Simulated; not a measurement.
**A series of single points on W₃Si**

System: W₃Si (Cmcm, 8 atoms in the cell).
Method: DFT PBE, scalar-relativistic, plane waves, PAW, no spin polarisation.

The 7 runs differ only in the geometry, by a shift of atoms along one path in a fixed cell. The shift s is measured from run 4: Si2 moves along the Cartesian direction (0.71, 0.71, 0.00), and Si1, W3, W4, W5, W6, W7 and W8 with it in fixed proportion. The structure derives from a Materials Project entry.

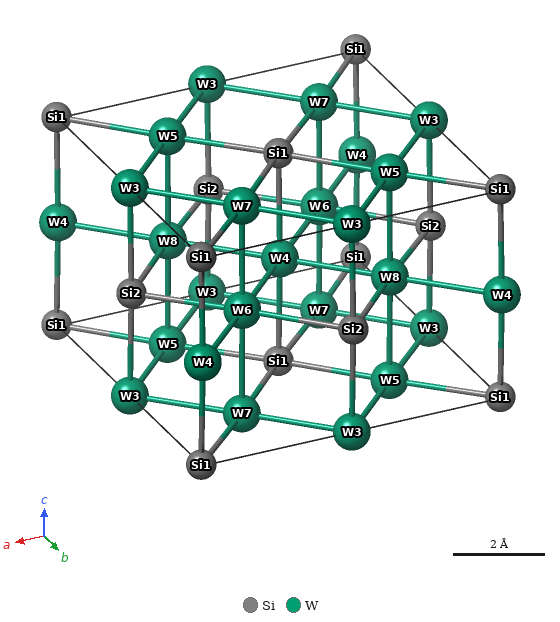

Figure 1. The structure of run 4 (ball-and-stick view of the cell 2 times as large as that of the calculation, set on its symmetry axes, seen at an oblique angle; atoms are numbered from 1 in the order of the input). An atom can appear more than once, as a periodic image.

### Input of run 4
```yaml
crystal:
  lattice:
    - [0.0, -5.2075323816, 0.0]
    - [-5.2075323816, 0.0, 0.0]
    - [0.0, 0.0, -5.2075323816]
  atoms:
    - { symbol: Si, position: [0.0088260499, 0.0088260499, 0.0] }
    - { symbol: Si, position: [0.4911739501, 0.4911739501, 0.5] }
    - { symbol: W, position: [0.5018399673, 0.5018399673, 0.0] }
    - { symbol: W, position: [0.9981600327, 0.9981600327, 0.5] }
    - { symbol: W, position: [0.5046017493, -0.0018399673, 0.0] }
    - { symbol: W, position: [-0.0046017493, 0.5018399673, 0.5] }
    - { symbol: W, position: [-0.0018399673, 0.5046017493, 0.0] }
    - { symbol: W, position: [0.5018399673, -0.0046017493, 0.5] }
basis:
  ecutwfc: 420
kpoints:
  mp_grid: { grid: [10, 10, 10] }
hamiltonian:
  xc: pbe
scf:
  occupations: { method: gaussian, width: 0.15 }
output:
  forces: true
  stress: true
  eigenvalues: true
```

Command:
```bash
dft run input.yaml --threads 2 --pin off --max-ram 5120MiB --backend cpu --events-out ev --progress --plain --runs-dir out
```

Lattice vectors (Å) and fractional positions of run 4:
```
   0.000000   -5.207532    0.000000
  -5.207532    0.000000    0.000000
   0.000000    0.000000   -5.207532
Si  0.008826  0.008826  0.000000
Si  0.491174  0.491174  0.500000
W   0.501840  0.501840  0.000000
W   0.998160  0.998160  0.500000
W   0.504602 -0.001840  0.000000
W  -0.004602  0.501840  0.500000
W  -0.001840  0.504602  0.000000
W   0.501840 -0.004602  0.500000
```

Run 6 differs from it as follows:
```diff
-    - { symbol: Si, position: [0.0088260499, 0.0088260499, 0.0] }
-    - { symbol: Si, position: [0.4911739501, 0.4911739501, 0.5] }
-    - { symbol: W, position: [0.5018399673, 0.5018399673, 0.0] }
-    - { symbol: W, position: [0.9981600327, 0.9981600327, 0.5] }
-    - { symbol: W, position: [0.5046017493, -0.0018399673, 0.0] }
-    - { symbol: W, position: [-0.0046017493, 0.5018399673, 0.5] }
-    - { symbol: W, position: [-0.0018399673, 0.5046017493, 0.0] }
-    - { symbol: W, position: [0.5018399673, -0.0046017493, 0.5] }
+    - { symbol: Si, position: [0.0220651248, 0.0220651248, 0.0] }
+    - { symbol: Si, position: [0.4779348752, 0.4779348752, 0.5] }
+    - { symbol: W, position: [0.5045999182, 0.5045999182, 0.0] }
+    - { symbol: W, position: [0.9954000818, 0.9954000818, 0.5] }
+    - { symbol: W, position: [0.5115043734, -0.0045999182, 0.0] }
+    - { symbol: W, position: [-0.0115043734, 0.5045999182, 0.5] }
+    - { symbol: W, position: [-0.0045999182, 0.5115043734, 0.0] }
+    - { symbol: W, position: [0.5045999182, -0.0115043734, 0.5] }
```

### Results, with one run withheld

| run | shift s of Si2 (Å) | free energy per atom, from the lowest run given (meV) | pressure (GPa) | force along the path (eV/Å) |
| --- | --- | --- | --- | --- |
| 1 | −0.3250 | 0.00 | 0.24 | −3.411 |
| 2 | −0.1950 | 46.61 | 0.15 | −2.168 |
| 3 | −0.0325 | 63.97 | 0.15 | 0.599 |
| 4 | 0.0000 | 60.36 | 0.15 | 1.174 |
| 5 | 0.0325 | 54.49 | 0.15 | 1.702 |
| 6 | 0.0975 | ? | ? | ? |
| 7 | 0.1625 | 13.42 | 0.20 | 3.187 |

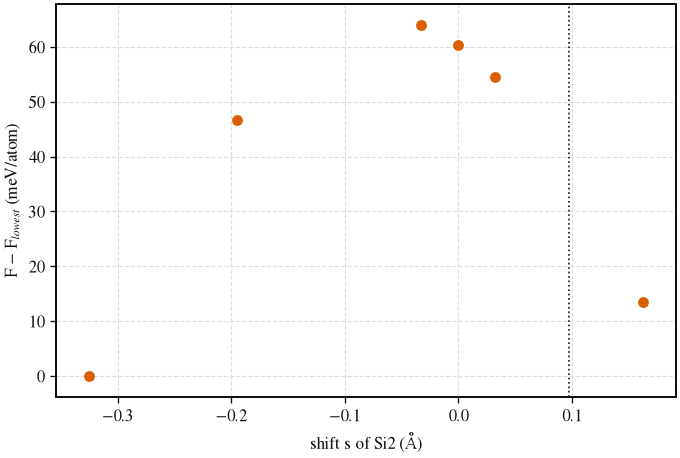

Figure 2. Free energy per atom of the runs given; the dotted line marks run 6.

What should run 6 give?

A cubic polynomial in the coordinate, fitted to the 6 runs given, misses them by at most 0.84 meV per atom. With x = s + 0.0596, it reads F = 63.906 − 2.2558 x − 970.74 x² − 202.81 x³ (meV per atom). At run 6 it gives 38.81 meV per atom, and the run itself gives 36.97. The slope of the fit gives a force −dF/ds of 2.578 eV/Å along the path (summed over the atoms that move), and the printed forces give 2.569 eV/Å. The fit has no minimum inside this range. The fit misses that run by 1.84 meV per atom.

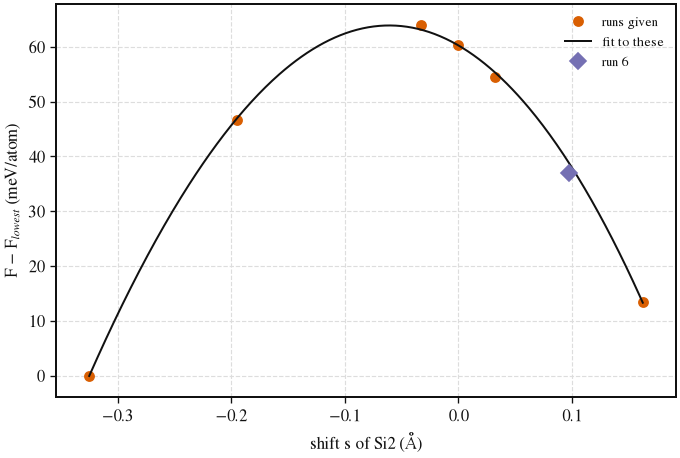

Figure 3. The fit and the withheld run.

### Output, shortened to warnings, some set-up lines, iterations and results (run 6)
```
Basis set: ecut = 420 eV, 2777 PW (Γ), exchange–correlation on 72×72×72 points (8 copies of the dense FFT grid, shifted against one another)
Symmetry: 8 space group operations
k-points: 186 of 1000
Initial density: superposition of atomic densities (neutral atoms: chi_scale 0, normalization atom), corrected by the library's trained network
[...]
SCF iter   1: F=—  HF=-63570.065632 eV  |F-HF|=—  |Δ(HF+E_count)|=         —  Δρ=5.73e-3  dr2=4.33e-2  ethr=1.77e-3  ⟨swp⟩=5.4  Hψ=39672  notcnv=0
SCF iter   2: F=—  HF=-63570.060070 eV  |F-HF|=—  |Δ(HF+E_count)|=   5.56e-3  Δρ=3.28e-3  dr2=1.45e-2  ethr=4.70e-5  ⟨swp⟩=1.0  Hψ=12095  notcnv=0
SCF iter   3: F=—  HF=-63570.058093 eV  |F-HF|=—  |Δ(HF+E_count)|=   1.98e-3  Δρ=3.11e-4  dr2=1.37e-4  ethr=1.58e-5  ⟨swp⟩=2.0  Hψ=14212  notcnv=0
SCF iter   4: F=—  HF=-63570.058093 eV  |F-HF|=—  |Δ(HF+E_count)|=   3.99e-7  Δρ=6.55e-5  dr2=9.30e-6  ethr=1.49e-7  ⟨swp⟩=2.1  Hψ=15006  notcnv=0
SCF iter   5: F=—  HF=-63570.058034 eV  |F-HF|=—  |Δ(HF+E_count)|=   5.92e-5  Δρ=1.78e-5  dr2=6.81e-7  ethr=1.01e-8  ⟨swp⟩=2.0  Hψ=14247  notcnv=0
SCF iter   6: F=-63570.058034 eV  HF=-63570.058034 eV  |F-HF|=5.06e-9  |Δ(HF+E_count)|=   5.92e-8  Δρ=4.72e-6  dr2=3.36e-8  ethr=1.09e-10  ⟨swp⟩=9.7  Hψ=42485  notcnv=0
SCF 1 converged in 6 iterations: F = -63570.058034 eV  dr2 = 3.36e-8
SCF converged after 6 iterations
Free energy (F): -63570.058034 eV
Harris-Foulkes:  -63570.058034 eV  (|F-HF|=5.06e-9)
Internal energy: -63569.965063 eV  (E = F + TS)
E sigma→0 (E₀):  -63570.011548 eV
Entropy (-TS):   -0.092971 eV (-11.621 meV/atom)
Fermi energy:    16.758000 eV
--- Per-component energies (eV) ---
  E_band       = -860.203940
  E_kinetic    = 2773.217800
  E_local      = -5362.820784  (includes V_loc(G=0)·N_el)
  E_nonlocal   = 69.468218
  E_hartree    = 1966.516590
  E_xc         = -1704.090202
  E_vxc        = -1516.228146  (∫ρ·V_xc dr)
  E_paw        = -52402.844115  (= ΣΔE_a)
  E_vpaw       = -756.876902  (= ΣTr[D̂ρ^β])
  E_aug_tail   = -0.000351  (compensation charges beyond the density's cutoff)
  E_ewald      = -8909.412219
  E_smearing   = -0.092971  (= −TS)
  E_closure    = 0.000000  (closes the sum)
  Σ components = -63570.058034   (vs F -63570.058034, Δ=0.00e0)
--- Forces (eV/Å), atoms counted from 1 ---
  atom   1  Si    -0.23558550    -0.23558550     0.00000000
  atom   2  Si     0.23558550     0.23558550     0.00000000
  atom   3  W     -0.31384078    -0.31384078     0.00000000
  atom   4  W      0.31384078     0.31384078     0.00000000
  atom   5  W      0.29490535    -1.04704292     0.00000000
  atom   6  W     -0.29490535     1.04704292     0.00000000
  atom   7  W     -1.04704292     0.29490535     0.00000000
  atom   8  W      1.04704292    -0.29490535     0.00000000
  max |Σ_I F_I| component: 5.55e-17 eV/Å
--- Stress (GPa, compression-positive) ---
        0.583374      -0.482018       0.000000
       -0.482018       0.583374       0.000000
        0.000000       0.000000      -0.690344
  P = ⅓ Tr σ = 0.1588 GPa (1.588 kbar)
```

Notes: Spin–orbit coupling is left out, which matters for W.

Run times: 7 timed runs behind this (PBE single point; inputs of 8 atoms) took 28 to 29 s of wall time each (median 28 s), on 2 threads of Arm Neoverse V2. The hosts were shared, so the times are rough. The program was a development build.
